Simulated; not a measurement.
# How the atoms of LuPd₃ vibrate

LuPd₃ in the cubic space group Pm3̄m, a = 4.018 Å. Drawn are three of the zone-centre modes. The arrows give direction and relative size of each atom's displacement. Modes computed with PBEsol by linear response (a plane-wave cutoff of 420 eV and 12 × 12 × 12 k-points), at the computed lattice constants.

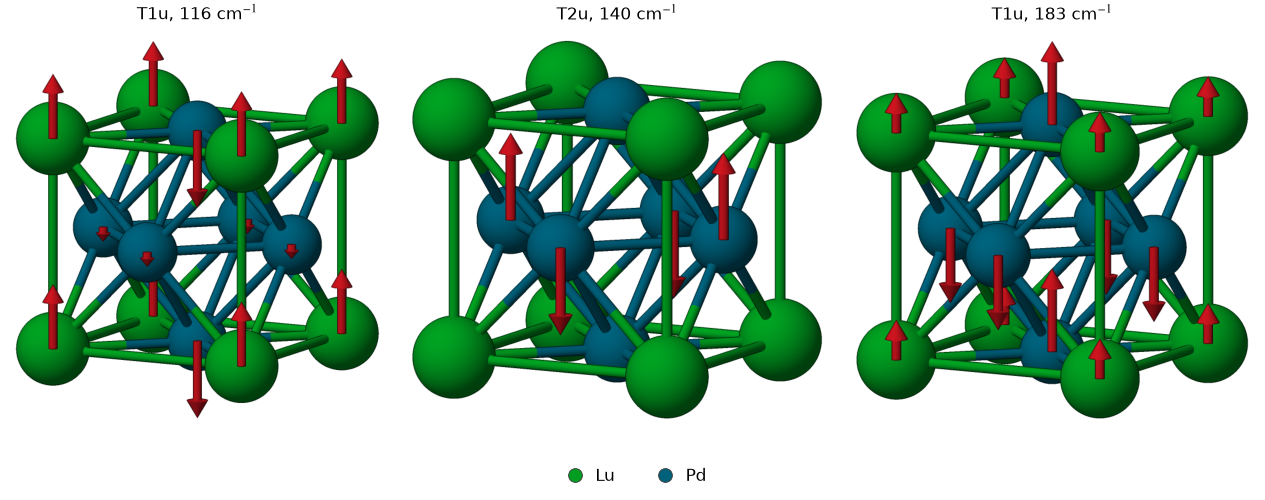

- The T1u mode at 116 cm⁻¹ is threefold, so the motion can also point elsewhere; in it Lu has 52 % of the kinetic energy.
- The T2u mode at 140 cm⁻¹ is threefold, so the motion can also point elsewhere; in it only Pd atoms move.
- The T1u mode at 183 cm⁻¹ is threefold, so the motion can also point elsewhere; in it Pd has 87 % of the kinetic energy.

Cost of the run (DFPT phonons, PBEsol, LuPd3, 4 atoms, k-mesh 12×12×12, cutoff 420 eV): 59 s of wall time on 8 threads of Arm Neoverse V2, shared host.
